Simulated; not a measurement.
## Single-point calculation of CuI

- system: CuI (P-3m1, 4 atoms in the cell)
- method: DFT, PBEsol, plane waves, PAW, no spin polarisation

The structure derives from a Materials Project entry. The geometry comes from this level: r2scan-rvv10. It belongs to a series of runs on one base structure; here: scf.occupations = fixed. Figures and captions count atoms from 1; the log counts them from 0 in places.

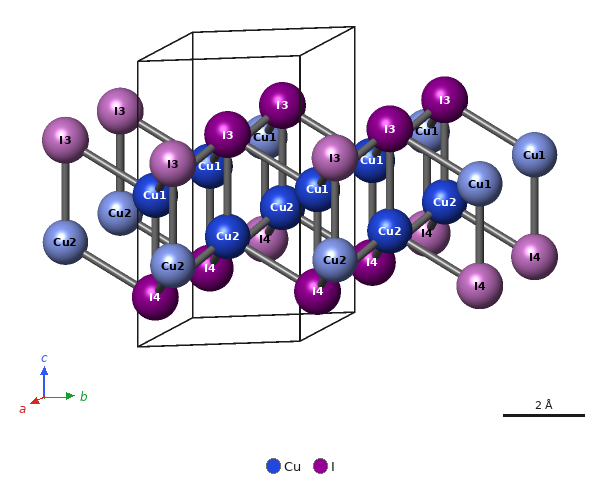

Fig. 1: The structure (ball-and-stick view of the cell of the calculation, repeated 2 × 2 × 1, seen slightly off an axis; neighbours outside the cell are drawn fainter; atoms are numbered from 1 in the order of the input).

Summary

| quantity | value |
| --- | --- |
| outcome | converged |
| space group (tolerance 0.01 Å) | P-3m1 (164) |
| electrons treated | 72 |
| free energy | −28042.6276 eV |
| Fermi energy | 8.551 eV |
| gap on the k-point mesh | 1.54 eV |
| pressure | −1.02 GPa |
| largest force (length of the vector) | 0.201 eV/Å |
| hardware | 4 threads of Arm Neoverse N1, 98 GiB of memory available, shared host |
| wall time | 3.2 s (CPU time 11 s) |
| peak memory | 0.51 GiB |

Notes

Settings chosen away from the usual ones: scf.occupations = fixed.

The input
```yaml
crystal:
  lattice:
    - [4.0947523479, 0.0, 0.0]
    - [-2.0473761739, 3.5461595555, 0.0]
    - [0.0, 0.0, 7.2100234388]
  atoms:
    - { symbol: Cu, position: [0.6666666667, 0.3333333333, 0.5926419602] }
    - { symbol: Cu, position: [0.3333333333, 0.6666666667, 0.4073580398] }
    - { symbol: I, position: [0.3333333333, 0.6666666667, 0.7644976526] }
    - { symbol: I, position: [0.6666666667, 0.3333333333, 0.2355023474] }
kpoints:
  mp_grid: { grid: [6, 6, 4] }
hamiltonian:
  xc: pbesol
scf:
  occupations: { method: fixed }
  n_extra_bands: 5
output:
  forces: true
  stress: true
  eigenvalues: true
```

Run as:
```bash
dft run input.yaml --threads 4 --pin off --max-ram 4608MiB --backend cpu --events-out ev --progress --plain --runs-dir out
```

Output
```
scf.n_extra_bands = 5 over 36 filled bands (N_el = 72.0): the run solves 41 bands
Engine: dft, aarch64-unknown-linux-gnu
Pseudopotentials: kind: paw
Pseudopotential: Cu, paw, valence charge 19, recommended cutoff 420 eV (normal), Cu.paw
Pseudopotential: I, paw, valence charge 17, recommended cutoff 420 eV (normal), I.paw
Functional definition: PBEsol
  exchange = pbesol_x
  correlation = pbesol_c
Crystal: 4 atoms, lattice volume = 104.694 Å³
Basis set: ecut = 420 eV, 2029 PW (Γ), exchange–correlation on 60×60×100 points (8 copies of the dense FFT grid, shifted against one another)
Bands: 41, of which v1, the nominal top of the filled ones, is band 36 counted from 1 (35 counted from 0)
Symmetry: 12 space group operations
Space group: P-3m1 (ITA 164), of the structure as read, at distance tolerance 4.7e-5 Å
k-points: 24 of 144
Non-local potential: Cu, projectors of the file, l = 0: 3, l = 1: 2, l = 2: 3, l = 3: 1
Non-local potential: I, projectors of the file, l = 0: 2, l = 1: 2, l = 2: 2, l = 3: 2
PAW form: soft (Blöchl's): semilocal exchange-correlation on the pseudo side does not see the compensation charge
PAW frozen core: Cu, regenerated for the run's functional, and the local potential with it (the file was generated under x = pbe(κ = 0.804, μ = 0.2195149727645171), c = pbe(β = 0.06672455060314922))
PAW frozen core: I, regenerated for the run's functional, and the local potential with it (the file was generated under x = pbe(κ = 0.804, μ = 0.2195149727645171), c = pbe(β = 0.06672455060314922))
PAW one-centre angular grid: Cu, 590 points (default); XC on 64 Gauss nodes
PAW one-centre angular grid: I, 590 points (default); XC on 64 Gauss nodes
Initial density: superposition of atomic densities (neutral atoms: chi_scale 0, normalization atom), corrected by the library's trained network
Initial wavefunctions: pseudopotential atomic-orbital guess
Functional: x = pbesol(κ = 0.804, μ = 0.12345679012345678), c = pbesol(β = 0.046)
SCF iter   1: F=—  HF=-28042.642498 eV  |F-HF|=—  |Δ(HF+E_count)|=         —  Δρ=1.04e-2  dr2=6.59e-2  ethr=1.77e-3  ⟨swp⟩=5.1  Hψ=3376  notcnv=0  defer=64
preconditioner: auto → Resta (q_TF=auto, 2.563 Å⁻¹)  ε∞=8.5  [insulator: Δε(μ)=1.474 eV  Ē_g=7.977 eV  n_scr=34 (ndim 8)  ℏωp=21.8 eV  f_vac=0.166  ε∞_Penn≈8.5]
SCF iter   2: F=—  HF=-28042.639238 eV  |F-HF|=—  |Δ(HF+E_count)|=   3.26e-3  Δρ=7.23e-3  dr2=3.57e-2  ethr=9.16e-5  ⟨swp⟩=2.0  Hψ=2093  notcnv=0  defer=69
SCF iter   3: F=—  HF=-28042.628058 eV  |F-HF|=—  |Δ(HF+E_count)|=   1.12e-2  Δρ=1.69e-3  dr2=3.36e-3  ethr=4.96e-5  ⟨swp⟩=2.0  Hψ=1342  notcnv=0  defer=70
SCF iter   4: F=—  HF=-28042.627558 eV  |F-HF|=—  |Δ(HF+E_count)|=   5.00e-4  Δρ=4.06e-4  dr2=1.49e-4  ethr=4.67e-6  ⟨swp⟩=2.5  Hψ=1444  notcnv=0  defer=70
SCF iter   5: F=—  HF=-28042.627618 eV  |F-HF|=—  |Δ(HF+E_count)|=   6.02e-5  Δρ=1.38e-4  dr2=4.23e-5  ethr=2.08e-7  ⟨swp⟩=2.0  Hψ=1319  notcnv=0  defer=69
SCF iter   6: F=—  HF=-28042.627634 eV  |F-HF|=—  |Δ(HF+E_count)|=   1.55e-5  Δρ=3.42e-5  dr2=2.83e-6  ethr=5.88e-8  ⟨swp⟩=2.0  Hψ=1397  notcnv=0  defer=65
SCF iter   7: F=—  HF=-28042.627635 eV  |F-HF|=—  |Δ(HF+E_count)|=   9.21e-7  Δρ=3.59e-5  dr2=9.39e-7  ethr=3.93e-9  ⟨swp⟩=2.7  Hψ=1673  notcnv=0  defer=65
SCF iter   8: F=-28042.627635 eV  HF=-28042.627635 eV  |F-HF|=9.28e-9  |Δ(HF+E_count)|=   2.59e-7  Δρ=8.16e-6  dr2=7.32e-8  ethr=1.39e-10  ⟨swp⟩=11.3  Hψ=5298  notcnv=0
SCF 1 converged in 8 iterations: F = -28042.627635 eV  dr2 = 7.32e-8
  greatest PAW one-centre occupation: 1.000 electrons in one spin orbital (limit 2), on the Cu atom at site 1 (counted from 0), in its partial waves of l = 0
SCF converged after 8 iterations
Free energy (F): -28042.627635 eV
Harris-Foulkes:  -28042.627635 eV  (|F-HF|=9.28e-9)
Internal energy: -28042.627635 eV  (E = F + TS)
E sigma→0 (E₀):  -28042.627635 eV
Fermi energy:    8.551195 eV
--- Per-component energies (eV) ---
  E_band       = -1693.682684
  E_kinetic    = 980.487165
  E_local      = -16908.636150  (includes V_loc(G=0)·N_el)
  E_nonlocal   = 630.456188
  E_hartree    = 7930.102082
  E_xc         = -428.797897
  E_vxc        = -482.981339  (∫ρ·V_xc dr)
  E_paw        = -12747.773648  (= ΣΔE_a)
  E_vpaw       = -1773.196234  (= ΣTr[D̂ρ^β])
  E_aug_tail   = 0.000535  (compensation charges beyond the density's cutoff)
  E_ewald      = -7499.702598
  E_core_change = 1.236689  (= ΣΔE_core)
  E_smearing   = -0.000000  (= −TS)
  E_closure    = -0.000000  (closes the sum)
  Σ components = -28042.627635   (vs F -28042.627635, Δ=0.00e0)
--- Forces (eV/Å), atoms counted from 1 ---
  atom   1  Cu    -0.00000000    -0.00000000    -0.00908741
  atom   2  Cu     0.00000000     0.00000000     0.00908741
  atom   3  I     -0.00000000    -0.00000000    -0.20108498
  atom   4  I      0.00000000     0.00000000     0.20108498
  max |Σ_I F_I| component: 5.55e-17 eV/Å
--- Stress (GPa, compression-positive) ---
       -1.012533       0.000000      -0.000000
        0.000000      -1.012533       0.000000
       -0.000000       0.000000      -1.027980
  P = ⅓ Tr σ = -1.0177 GPa (-10.177 kbar)
--- Band table (eV; the first three rows and the last of 24) ---
  k-point 0: bands = ["-102.6914", "-102.6884", "-60.3059", "-60.2984", "-60.2300", "-60.2300", "-60.2159", "-60.2159", "-36.8250", "-36.8249", "-36.8058", "-36.8058", "-36.8054", "-36.8054", "-36.7570", "-36.7570", "-36.7569", "-36.7569", "-5.3587", "-4.7697", "2.6356", "4.7702", "5.1323", "5.1323", "5.4193", "5.4193", "6.3602", "6.3602", "6.7889", "7.0505", "7.0505", "8.1467", "8.1467", "8.1506", "8.5512", "8.5512", "10.0958", "11.5234", "13.3036", "14.2639", "14.2639"]
  k-point 1: bands = ["-102.6914", "-102.6885", "-60.3059", "-60.2984", "-60.2300", "-60.2300", "-60.2159", "-60.2159", "-36.8250", "-36.8249", "-36.8057", "-36.8057", "-36.8055", "-36.8055", "-36.7570", "-36.7570", "-36.7569", "-36.7569", "-5.2887", "-4.8600", "2.9177", "4.4593", "5.1090", "5.1090", "5.4409", "5.4409", "6.3740", "6.3740", "6.7952", "7.0491", "7.0491", "7.7658", "8.1830", "8.1830", "8.4965", "8.4965", "10.8331", "11.5562", "13.1181", "14.1139", "14.1139"]
  k-point 2: bands = ["-102.6914", "-102.6885", "-60.3059", "-60.2984", "-60.2300", "-60.2300", "-60.2159", "-60.2159", "-36.8251", "-36.8249", "-36.8057", "-36.8057", "-36.8055", "-36.8055", "-36.7569", "-36.7569", "-36.7569", "-36.7569", "-5.1608", "-5.0078", "3.4674", "3.8708", "5.0886", "5.0886", "5.4594", "5.4594", "6.3881", "6.3881", "6.8023", "7.0474", "7.0474", "7.5264", "8.2397", "8.2397", "8.4213", "8.4213", "11.4988", "11.5585", "13.0699", "14.0135", "14.0135"]
  k-point 23: bands = ["-102.6899", "-102.6899", "-60.3028", "-60.3028", "-60.2318", "-60.2224", "-60.2224", "-60.2143", "-36.8244", "-36.8244", "-36.8060", "-36.8058", "-36.8058", "-36.8056", "-36.7563", "-36.7563", "-36.7563", "-36.7563", "-4.4802", "-4.4802", "3.2968", "3.2968", "4.1339", "4.3774", "5.1488", "5.1488", "6.2315", "6.2909", "6.5172", "6.5172", "6.9539", "6.9539", "7.0338", "7.4847", "7.4847", "7.7945", "11.6604", "11.6604", "12.4936", "14.3528", "15.4090"]
```

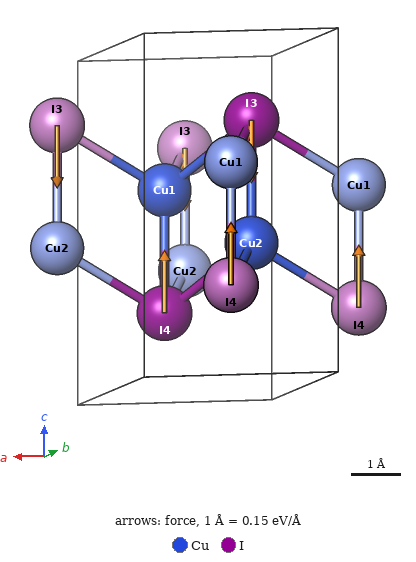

Fig. 2: Forces on the atoms as orange arrows (ball-and-stick view of the cell of the calculation, seen at an oblique angle; neighbours outside the cell are drawn fainter; atoms are numbered from 1 in the order of the input); the smallest are left out. The largest act on I3, I4 (0.20 eV/Å). The geometry is not a stationary point of this energy.

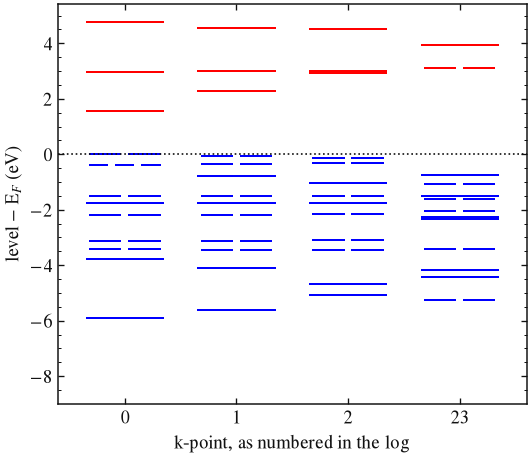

Fig. 3: Kohn–Sham levels near the Fermi level (dotted) at the few k-points that the log prints; levels within 0.02 eV of each other stand side by side. Among these points the highest filled and lowest empty levels are 1.54 eV apart, which is the gap on the mesh.
